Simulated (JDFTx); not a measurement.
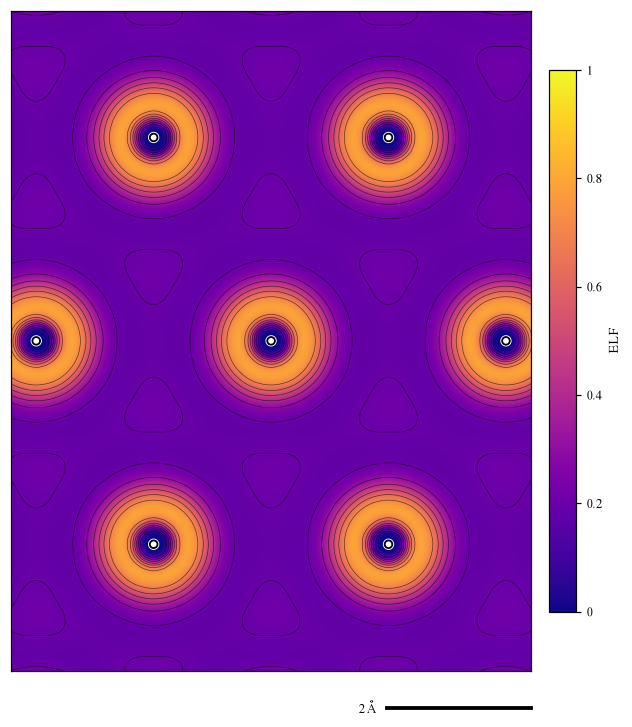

The picture shows: Cd. ELF on the (001) plane of the conventional cell. Circles mark the nuclei in the plane (Cd).

Space group R-3m; a structure from a database of computed crystals, not necessarily the ambient phase.

These are results of JDFTx Kohn-Sham DFT of a periodic cell, PBE, PseudoDojo-SR-PBE-0.5-standard (JDFTx 1.7.0 (patched build)), not measurements.

In a pseudopotential calculation such maps are meaningful between the atoms, not at the nuclei.

```
CELL_PARAMETERS angstrom
3.25838 0.00000 0.00000
-1.62919 2.82184 0.00000
0.00000 0.00000 7.44456
ATOMIC_POSITIONS crystal
Cd 0.00000 0.00000 0.00000
Cd 0.66667 0.33333 0.33333
Cd 0.33333 0.66667 0.66667
```

**What does the map show?**

- The plane passes through Cd nuclei.
- Cd–Cd (3.26 Å): the ELF is about 0.20 at the midpoint: no shared electron pair shows on this line.
- The features right at Cd lie inside the core regions, where the map follows smoothed inner orbitals and isn't to be read closely.

Timing: the PBE equation of state behind this took 2.7 min of wall time on one thread of Arm Neoverse V1. The command was `jdftx -c 1 -i Cd.in -o Cd.out`. The host was shared with other jobs.
